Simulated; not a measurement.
# Run report: EuMnSbF, geometry relaxation (part 1 of 3)

- system: EuMnSbF (16 atoms in the cell)
- method: DFT PBE+U, scalar-relativistic, plane waves, PAW, Ueff = 6 eV on Eu f; Ueff = 7 eV on Mn d, spin-polarised

The structure derives from an entry of the Crystallography Open Database. It belongs to a series of runs on one base structure; here: the perfect supercell shaken and relaxed. Figures and captions count atoms from 1; the log counts them from 0 in places.

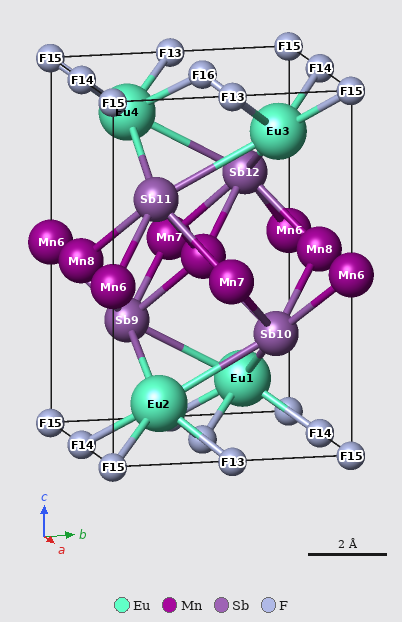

The input geometry (ball-and-stick view of the cell of the calculation, seen slightly off an axis; atoms are numbered from 1 in the order of the input). An atom can appear more than once, as a periodic image.

### Input file
```yaml
crystal:
  lattice:
    - [-4.4838539075, -4.4838539075, 0.0]
    - [4.4838539075, -4.4838539075, 0.0]
    - [0.0, 0.0, 9.5648605793]
  atoms:
    - { symbol: Eu, position: [0.2426842858, 0.7398747464, 0.1268306804], spin: 7.47 }
    - { symbol: Eu, position: [0.7516227875, 0.256585814, 0.1349553362], spin: 7.47 }
    - { symbol: Eu, position: [0.7540195536, 0.7564319219, 0.8654057561], spin: 7.47 }
    - { symbol: Eu, position: [0.241601748, 0.2562008377, 0.8715431374], spin: 7.47 }
    - { symbol: Mn, position: [0.4968027991, 0.5089480728, 0.4993159166], spin: 5.17 }
    - { symbol: Mn, position: [0.9953950302, -0.0002348867, 0.4934477753], spin: 5.17 }
    - { symbol: Mn, position: [0.007474512, 0.4938591122, 0.4919073884], spin: 5.17 }
    - { symbol: Mn, position: [0.4949711772, -0.003613658, 0.5032426498], spin: 5.17 }
    - { symbol: Sb, position: [0.2472646276, 0.2536396726, 0.3029089823] }
    - { symbol: Sb, position: [0.7441151563, 0.7499115426, 0.3100975161] }
    - { symbol: Sb, position: [0.7409690314, 0.2472265304, 0.6931641328] }
    - { symbol: Sb, position: [0.2441259922, 0.7499380363, 0.6927064846] }
    - { symbol: F, position: [0.0066910726, 0.497995603, -0.0016072833] }
    - { symbol: F, position: [0.4980854306, -0.0017484019, -0.0010245851] }
    - { symbol: F, position: [0.0100820034, -0.0057734664, -0.0003902699] }
    - { symbol: F, position: [0.5043191668, 0.5038030036, -0.0015094513] }
basis:
  ecutwfc: 420
  xc_grid: 2
kpoints:
  mp_grid: { grid: [2, 2, 2], shift: [0.5, 0.5, 0.5] }
hamiltonian:
  xc: pbe
  hubbard:
    sites:
      - { species: Eu, l: f, u_eff: 6.0 }
      - { species: Mn, l: d, u_eff: 7.0 }
scf:
  occupations: { method: gaussian, width: 0.02 }
  lower_state_search: "off"
output:
  forces: true
  stress: false
  eigenvalues: true
  populations: true
  hubbard: { sites: [{ species: Eu, l: f }] }
magnetization:
  spin_polarized: true
relax:
  adjacent_minimum: "off"
  f_tol: 0.03
  max_steps: 25
```

Hardware: 8 threads of Arm Neoverse V2, 24 GiB of memory available, shared host.

Launch command:
```bash
dft run input.yaml --threads 8 --pin off --max-ram 14336MiB --backend cpu --events-out ev --progress --plain --runs-dir out
```

### The program's output
```
Eu: projections on atomic orbitals take those of the free atom [Kr 4d10] 4f7 5s2 5p6 5d0 6s2, of charge +0.00 (hamiltonian.pseudopotentials.projection_atoms); the dataset's partial waves leave at most 1.0e-3 of an orbital's norm unspanned inside its sphere
Mn: projections on atomic orbitals take those of the free atom [Ne] 3s2 3p6 3d5 4s2, of charge +0.00 (hamiltonian.pseudopotentials.projection_atoms); the dataset's partial waves leave at most 9.0e-7 of an orbital's norm unspanned inside its sphere
Sb: projections on atomic orbitals take those of the free atom [Kr] 4d10 5s2 5p3, of charge +0.00 (hamiltonian.pseudopotentials.projection_atoms); the dataset's partial waves leave at most 3.6e-6 of an orbital's norm unspanned inside its sphere
F: projections on atomic orbitals take those of the free atom [He] 2s2 2p5, of charge +0.00 (hamiltonian.pseudopotentials.projection_atoms); the dataset's partial waves leave at most 1.6e-8 of an orbital's norm unspanned inside its sphere
Engine: dft, aarch64-unknown-linux-gnu
Pseudopotentials: kind: paw
Pseudopotential: Eu, paw, valence charge 17, recommended cutoff 420 eV (normal), Eu.paw
Pseudopotential: Mn, paw, valence charge 15, recommended cutoff 420 eV (normal), Mn.paw
Pseudopotential: Sb, paw, valence charge 15, recommended cutoff 420 eV (normal), Sb.paw
Pseudopotential: F, paw, valence charge 7, recommended cutoff 420 eV (normal), F.paw
Functional definition: PBE
  parameter kappa = 0.804
  parameter beta = 0.06672455060314922
  exchange = pbe_x(kappa = kappa, mu = beta*pi^2/3)
  correlation = pbe_c(beta = beta)
Crystal: 16 atoms, lattice volume = 384.602 Å³
Basis set: ecut = 420 eV, 7531 PW (Γ), exchange–correlation on 90×90×128 points (8 copies of the dense FFT grid, shifted against one another)
Bands: 160, of which v1, the nominal top of the filled ones, is band 108 counted from 1 (107 counted from 0)
Symmetry: 1 space group operations
Space group: P1 (ITA 1), of the structure as read, at distance tolerance 7.3e-5 Å
Magnetic group: BNS 1.1 (UNI 1), of the structure as read, at distance tolerance 7.3e-5 Å
k-points: 4 of 8 (time reversal used)
Non-local potential: Eu, projectors of the file, l = 0: 3, l = 1: 2, l = 2: 2, l = 3: 3
Non-local potential: Mn, projectors of the file, l = 0: 3, l = 1: 2, l = 2: 3, l = 3: 1
Non-local potential: Sb, projectors of the file, l = 0: 2, l = 1: 2, l = 2: 2, l = 3: 2
Non-local potential: F, projectors of the file, l = 0: 2, l = 1: 2, l = 2: 1
PAW form: soft (Blöchl's): semilocal exchange-correlation on the pseudo side does not see the compensation charge
PAW one-centre angular grid: Eu, 590 points (default); XC on 64 Gauss nodes
PAW one-centre angular grid: Mn, 590 points (default); XC on 64 Gauss nodes
PAW one-centre angular grid: Sb, 590 points (default); XC on 64 Gauss nodes
PAW one-centre angular grid: F, 110 points (default); XC on 64 Gauss nodes
Initial density: superposition of atomic densities (chi_scale 0.1, normalization cell, long waves kept whole (reshape's long-wave potential 6.52 eV rms))
Starting moments: Σ|m| = 50.56 μB on 8 of 16 sites
Initial wavefunctions: pseudopotential atomic-orbital guess
Functional: x = pbe(κ = 0.804, μ = 0.2195149727645171), c = pbe(β = 0.06672455060314922)
SCF iter   1: F=—  HF=-80397.306950 eV  |F-HF|=—  |Δ(HF+E_count)|=         —  Δρ=5.13e-1 (↑4.85e-1 ↓5.13e-1)  dr2=1.10e4  dr2_m=2.06e2  M=4.000 μB ∫|m|=5.509 μB  β_m=0.30  ethr=3.10e-3  ⟨swp⟩=15.8  Hψ=9541  notcnv=0  defer=58
preconditioner: auto → Resta (q_TF=auto, 2.478 Å⁻¹)  ε∞=3.3  [insulator: Δε(μ)=0.039 eV  Ē_g=13.399 eV  σ=0.020 eV  W_gap=0.83  n_scr=106 (ndim 8)  ℏωp=20.4 eV  f_vac=0.000  D(μ)=20.15/eV (n_scr^D=188)  ε∞_Penn≈3.3]
spin=Collinear: Resta preconditioning applied to the charge; magnetization (m = ρ↑ − ρ↓) channel mixes plain (no charge-response kernel on spin).
SCF iter   2: F=—  HF=-81057.661011 eV  |F-HF|=—  |Δ(HF+E_count)|=    6.60e2  Δρ=6.42e-1 (↑5.55e-1 ↓6.42e-1)  dr2=9.74e3  dr2_m=1.19e2  M=14.000 μB ∫|m|=14.546 μB  β_m=0.30  ethr=3.10e-3  ⟨swp⟩=17.5  Hψ=14172  notcnv=0  defer=185
SCF iter   3: F=—  HF=-79837.685605 eV  |F-HF|=—  |Δ(HF+E_count)|=    1.22e3  Δρ=3.20e-1 (↑3.20e-1 ↓2.62e-1)  dr2=5.73e2  dr2_m=1.86e2  M=42.000 μB ∫|m|=42.252 μB  β_m=0.30  ethr=3.10e-3  ⟨swp⟩=16.1  Hψ=12594  notcnv=0  defer=255
SCF iter   4: F=—  HF=-79890.880438 eV  |F-HF|=—  |Δ(HF+E_count)|=    5.32e1  Δρ=2.97e-1 (↑2.47e-1 ↓2.97e-1)  dr2=1.02e3  dr2_m=8.99e1  M=36.000 μB ∫|m|=39.453 μB  β_m=0.30  ethr=3.10e-3  ⟨swp⟩=10.8  Hψ=8339  notcnv=0  defer=263
SCF iter   5: F=—  HF=-79825.948871 eV  |F-HF|=—  |Δ(HF+E_count)|=    6.49e1  Δρ=2.18e-1 (↑2.18e-1 ↓1.77e-1)  dr2=3.31e1  dr2_m=1.32e2  M=48.000 μB ∫|m|=48.454 μB  β_m=1.00  ethr=3.10e-3  ⟨swp⟩=13.9  Hψ=6244  notcnv=0  defer=236
SCF iter   6: F=—  HF=-79809.347285 eV  |F-HF|=—  |Δ(HF+E_count)|=    1.66e1  Δρ=4.43e-2 (↑4.43e-2 ↓1.76e-2)  dr2=5.61e0  dr2_m=2.52e0  M=48.000 μB ∫|m|=48.637 μB  β_m=1.00  ethr=3.10e-3  ⟨swp⟩=11.5  Hψ=6055  notcnv=0  defer=240
SCF iter   7: F=—  HF=-79821.578413 eV  |F-HF|=—  |Δ(HF+E_count)|=    1.22e1  Δρ=2.46e-2 (↑2.46e-2 ↓6.79e-3)  dr2=2.81e0  dr2_m=4.39e-1  M=48.000 μB ∫|m|=48.602 μB  β_m=0.30  ethr=2.59e-3  ⟨swp⟩=6.8  Hψ=3120  notcnv=0  defer=223
Mixer restart at iter 7: flushing history
spin-set hold released at iteration 7 (site moments contracting): the magnetisation degrees of freedom join the quasi-Newton model from the next iteration; the mixer history was flushed
SCF iter   8: F=—  HF=-79830.301523 eV  |F-HF|=—  |Δ(HF+E_count)|=    8.72e0  Δρ=1.34e-2 (↑1.34e-2 ↓6.07e-3)  dr2=1.05e0  dr2_m=1.13e-1  M=48.000 μB ∫|m|=48.578 μB  β_m=0.59  ethr=1.30e-3  ⟨swp⟩=5.8  Hψ=3025  notcnv=0  defer=248
SCF iter   9: F=—  HF=-79840.251181 eV  |F-HF|=—  |Δ(HF+E_count)|=    9.95e0  Δρ=4.18e-3 (↑4.02e-3 ↓4.18e-3)  dr2=1.91e-1  dr2_m=2.14e-2  M=48.000 μB ∫|m|=48.620 μB  β_m=0.55  ethr=4.86e-4  ⟨swp⟩=11.2  Hψ=5293  notcnv=0  defer=208
SCF iter  10: F=—  HF=-79840.289971 eV  |F-HF|=—  |Δ(HF+E_count)|=   3.88e-2  Δρ=2.68e-3 (↑2.68e-3 ↓2.03e-3)  dr2=1.41e-2  dr2_m=1.65e-2  M=48.000 μB ∫|m|=48.603 μB  β_m=0.75  ethr=8.84e-5  ⟨swp⟩=6.5  Hψ=3123  notcnv=0  defer=216
SCF iter  11: F=—  HF=-79840.306721 eV  |F-HF|=—  |Δ(HF+E_count)|=   1.68e-2  Δρ=5.05e-4 (↑4.75e-4 ↓5.05e-4)  dr2=2.78e-3  dr2_m=4.58e-4  M=48.000 μB ∫|m|=48.614 μB  β_m=0.80  ethr=6.52e-6  ⟨swp⟩=4.4  Hψ=2560  notcnv=0  defer=200
SCF iter  12: F=—  HF=-79840.307796 eV  |F-HF|=—  |Δ(HF+E_count)|=   1.07e-3  Δρ=1.42e-4 (↑1.42e-4 ↓1.30e-4)  dr2=3.82e-4  dr2_m=1.35e-5  M=48.000 μB ∫|m|=48.618 μB  β_m=0.75  ethr=1.29e-6  ⟨swp⟩=4.1  Hψ=2409  notcnv=0  defer=194
SCF iter  13: F=—  HF=-79840.307878 eV  |F-HF|=—  |Δ(HF+E_count)|=   8.23e-5  Δρ=6.39e-5 (↑6.39e-5 ↓5.34e-5)  dr2=5.64e-5  dr2_m=3.12e-6  M=48.000 μB ∫|m|=48.619 μB  β_m=0.88  ethr=1.77e-7  ⟨swp⟩=3.4  Hψ=2168  notcnv=0  defer=189
SCF iter  14: F=-79840.307907 eV  HF=-79840.307924 eV  |F-HF|=1.70e-5  |Δ(HF+E_count)|=   4.62e-5  Δρ=6.12e-5 (↑6.12e-5 ↓2.63e-5)  dr2=2.02e-5  dr2_m=2.09e-6  M=48.000 μB ∫|m|=48.620 μB  ethr=1.04e-8  ⟨swp⟩=21.8  Hψ=11563  notcnv=0
SCF 1 converged in 14 iterations: F = -79840.307907 eV  dr2 = 2.02e-5
  greatest PAW one-centre occupation: 1.003 electrons in one spin orbital (limit 2), on the Mn atom at site 4 (counted from 0), in its partial waves of l = 1
relax step   1: F+E_penalty+E_count = -79840.30790718 eV  Δ(F+E_penalty+E_count) = +0.000e0 eV  max|allowed force component| = 4.721e-1 eV/Å  Δτ_max = 0.0000 Å  (14 SCF iters, dr2 threshold 2.25e-5 eV, accepted)
Initial density: handed on by an earlier stage of this run
Starting moments: Σ|m| = 50.56 μB on 8 of 16 sites; this step starts from the density that it was given
Initial wavefunctions: those handed on with the density
iter 1 solved again at ethr=8.52e-4 eV; its pass at ethr=3.10e-3 eV (dr2=1.84e0 eV) is discarded
SCF iter   1: F=—  HF=-79829.825538 eV  |F-HF|=—  |Δ(HF+E_count)|=         —  Δρ=7.86e-2 (↑7.86e-2 ↓6.02e-2)  dr2=1.85e0  dr2_m=1.67e1  M=48.000 μB ∫|m|=48.604 μB  β_m=0.30  ethr=8.52e-4  ⟨swp⟩=1.0  Hψ=5640  notcnv=0  defer=168
preconditioner: auto → Resta (q_TF=auto, 2.478 Å⁻¹)  ε∞=4.1  [insulator: Δε(μ)=1.072 eV  Ē_g=12.186 eV  σ=0.020 eV  W_gap=1.00  n_scr=106 (ndim 8)  ℏωp=21.4 eV  f_vac=0.006  D(μ)=0.00/eV (n_scr^D=0)  ε∞_Penn≈4.1]
spin=Collinear: Resta preconditioning applied to the charge; magnetization (m = ρ↑ − ρ↓) channel mixes plain (no charge-response kernel on spin).
SCF iter   2: F=—  HF=-79834.807636 eV  |F-HF|=—  |Δ(HF+E_count)|=    4.98e0  Δρ=5.60e-2 (↑5.60e-2 ↓4.42e-2)  dr2=6.72e-1  dr2_m=8.74e0  M=48.000 μB ∫|m|=48.611 μB  β_m=0.65  ethr=8.52e-4  ⟨swp⟩=2.5  Hψ=2085  notcnv=0  defer=168
SCF iter   3: F=—  HF=-79840.346703 eV  |F-HF|=—  |Δ(HF+E_count)|=    5.54e0  Δρ=3.74e-3 (↑3.74e-3 ↓3.13e-3)  dr2=6.39e-2  dr2_m=2.18e-2  M=48.000 μB ∫|m|=48.604 μB  β_m=0.63  ethr=3.11e-4  ⟨swp⟩=4.0  Hψ=3216  notcnv=0  defer=168
SCF iter   4: F=—  HF=-79840.327726 eV  |F-HF|=—  |Δ(HF+E_count)|=   1.90e-2  Δρ=1.11e-3 (↑1.02e-3 ↓1.11e-3)  dr2=6.19e-3  dr2_m=2.01e-3  M=48.000 μB ∫|m|=48.615 μB  β_m=0.61  ethr=2.96e-5  ⟨swp⟩=3.5  Hψ=2623  notcnv=0  defer=176
SCF iter   5: F=—  HF=-79840.326155 eV  |F-HF|=—  |Δ(HF+E_count)|=   1.57e-3  Δρ=3.63e-4 (↑2.63e-4 ↓3.63e-4)  dr2=6.74e-4  dr2_m=1.81e-4  M=48.000 μB ∫|m|=48.614 μB  β_m=0.77  ethr=2.86e-6  ⟨swp⟩=2.0  Hψ=2080  notcnv=0  defer=176
SCF iter   6: F=—  HF=-79840.326226 eV  |F-HF|=—  |Δ(HF+E_count)|=   7.05e-5  Δρ=1.16e-4 (↑1.16e-4 ↓1.00e-4)  dr2=1.40e-4  dr2_m=5.44e-6  M=48.000 μB ∫|m|=48.614 μB  β_m=0.71  ethr=3.12e-7  ⟨swp⟩=2.0  Hψ=1735  notcnv=0  defer=176
SCF iter   7: F=—  HF=-79840.326212 eV  |F-HF|=—  |Δ(HF+E_count)|=   1.35e-5  Δρ=3.53e-5 (↑3.53e-5 ↓3.45e-5)  dr2=2.15e-5  dr2_m=4.67e-7  M=48.000 μB ∫|m|=48.614 μB  β_m=0.79  ethr=6.46e-8  ⟨swp⟩=2.0  Hψ=1884  notcnv=0  defer=176
SCF iter   8: F=-79840.326215 eV  HF=-79840.326216 eV  |F-HF|=7.22e-7  |Δ(HF+E_count)|=   3.47e-6  Δρ=1.18e-5 (↑1.18e-5 ↓1.08e-5)  dr2=3.09e-6  dr2_m=1.79e-8  M=48.000 μB ∫|m|=48.615 μB  ethr=6.45e-9  ⟨swp⟩=12.9  Hψ=6668  notcnv=0
SCF 2 converged in 8 iterations: F = -79840.326215 eV  dr2 = 3.09e-6
  greatest PAW one-centre occupation: 1.003 electrons in one spin orbital (limit 2), on the Mn atom at site 6 (counted from 0), in its partial waves of l = 1
relax step   2: F+E_penalty+E_count = -79840.32621502 eV  Δ(F+E_penalty+E_count) = -1.831e-2 eV  max|allowed force component| = 4.073e-1 eV/Å  Δτ_max = 0.1749 Å  (8 SCF iters, dr2 threshold 1.39e-5 eV, accepted)
SCF iter   1: F=—  HF=-79836.333543 eV  |F-HF|=—  |Δ(HF+E_count)|=         —  Δρ=4.99e-2 (↑4.99e-2 ↓3.82e-2)  dr2=6.46e-1  dr2_m=6.74e0  M=48.000 μB ∫|m|=48.611 μB  β_m=0.30  ethr=3.01e-3  ⟨swp⟩=4.5  Hψ=3531  notcnv=0  defer=140
preconditioner: auto → Resta (q_TF=auto, 2.478 Å⁻¹)  ε∞=4.1  [insulator: Δε(μ)=1.205 eV  Ē_g=12.218 eV  σ=0.020 eV  W_gap=1.00  n_scr=106 (ndim 8)  ℏωp=21.4 eV  f_vac=0.005  D(μ)=0.00/eV (n_scr^D=0)  ε∞_Penn≈4.1]
spin=Collinear: Resta preconditioning applied to the charge; magnetization (m = ρ↑ − ρ↓) channel mixes plain (no charge-response kernel on spin).
SCF iter   2: F=—  HF=-79838.264758 eV  |F-HF|=—  |Δ(HF+E_count)|=    1.93e0  Δρ=3.55e-2 (↑3.55e-2 ↓2.80e-2)  dr2=2.29e-1  dr2_m=3.52e0  M=48.000 μB ∫|m|=48.614 μB  β_m=0.65  ethr=2.99e-4  ⟨swp⟩=2.1  Hψ=2451  notcnv=0  defer=174
SCF iter   3: F=—  HF=-79840.442500 eV  |F-HF|=—  |Δ(HF+E_count)|=    2.18e0  Δρ=1.68e-3 (↑1.68e-3 ↓1.61e-3)  dr2=9.77e-3  dr2_m=6.05e-3  M=48.000 μB ∫|m|=48.614 μB  β_m=0.67  ethr=1.06e-4  ⟨swp⟩=3.5  Hψ=3060  notcnv=0  defer=174
SCF iter   4: F=—  HF=-79840.442271 eV  |F-HF|=—  |Δ(HF+E_count)|=   2.28e-4  Δρ=6.92e-4 (↑6.92e-4 ↓4.98e-4)  dr2=2.42e-3  dr2_m=4.77e-4  M=48.000 μB ∫|m|=48.617 μB  β_m=0.59  ethr=4.52e-6  ⟨swp⟩=2.5  Hψ=2208  notcnv=0  defer=174
SCF iter   5: F=—  HF=-79840.441114 eV  |F-HF|=—  |Δ(HF+E_count)|=   1.16e-3  Δρ=1.48e-4 (↑1.42e-4 ↓1.48e-4)  dr2=1.28e-4  dr2_m=3.96e-5  M=48.000 μB ∫|m|=48.615 μB  β_m=0.73  ethr=1.12e-6  ⟨swp⟩=2.0  Hψ=2232  notcnv=0  defer=174
SCF iter   6: F=—  HF=-79840.441150 eV  |F-HF|=—  |Δ(HF+E_count)|=   3.61e-5  Δρ=4.14e-5 (↑4.14e-5 ↓4.01e-5)  dr2=2.61e-5  dr2_m=1.04e-6  M=48.000 μB ∫|m|=48.615 μB  β_m=0.75  ethr=5.92e-8  ⟨swp⟩=2.0  Hψ=1795  notcnv=0  defer=174
SCF iter   7: F=-79840.441150 eV  HF=-79840.441153 eV  |F-HF|=2.55e-6  |Δ(HF+E_count)|=   2.79e-6  Δρ=2.58e-5 (↑2.58e-5 ↓2.13e-5)  dr2=7.22e-6  dr2_m=1.51e-7  M=48.000 μB ∫|m|=48.615 μB  ethr=4.80e-9  ⟨swp⟩=13.0  Hψ=6681  notcnv=0
SCF 3 converged in 7 iterations: F = -79840.441150 eV  dr2 = 7.22e-6
relax step   3: F+E_penalty+E_count = -79840.44115000 eV  Δ(F+E_penalty+E_count) = -1.149e-1 eV  max|allowed force component| = 2.338e-2 eV/Å  Δτ_max = 0.1149 Å  (7 SCF iters, dr2 threshold 1.04e-5 eV, accepted)
iter 1 solved again at ethr=3.34e-9 eV; its pass at ethr=3.10e-3 eV (dr2=7.22e-6 eV) is discarded
```

The PBE+U relaxation behind this (16 atoms in its input) needed 64 s of wall time on 8 threads of Arm Neoverse V2. The machine was shared, and the program was a development build.
